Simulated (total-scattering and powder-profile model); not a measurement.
# From a cluster to a crystal: scattering by Sc₂BC₂

Sc₂BC₂ in the tetragonal space group I4/mmm, a = 3.326 Å and c = 10.674 Å. The scattering of X-rays by spheres cut from this crystal, 1, 3 and 3.6 nm across, was summed over all pairs of atoms (Debye's formula). The particles keep the crystal's positions; real surfaces would relax.

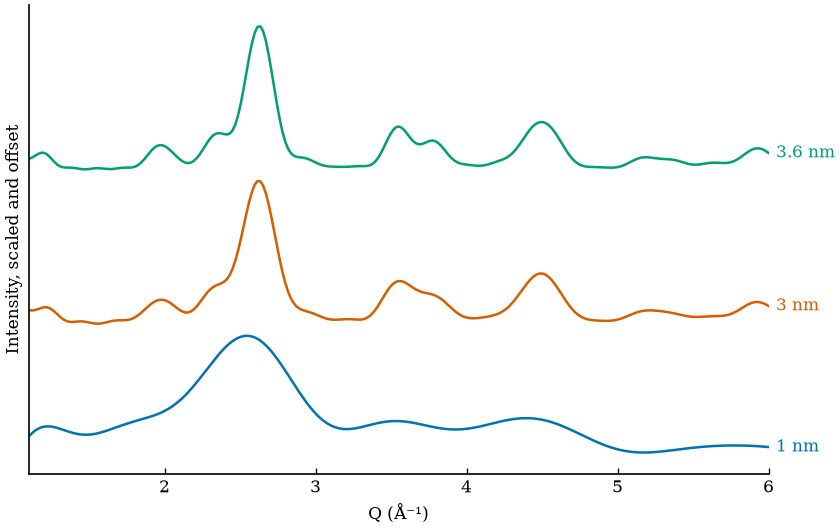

The strongest peak of the largest particle stands at 2.63 Å⁻¹. Its width at half height, counted from the valleys beside it, shrinks from 0.65 Å⁻¹ at 1 nm to 0.20 Å⁻¹ at 3.6 nm. A sphere of diameter D gives peaks about 7/D wide, 0.19 Å⁻¹ for 3.6 nm. The smallest particle has only 40 atoms, the largest 2073. With so few, the lines of the crystal become broad humps. Cut out around one atom, the smallest sphere doesn't have the crystal's composition either: it holds 18 Sc, 13 C and 9 B atoms.

Unless a measurement is named, the values are calculated.
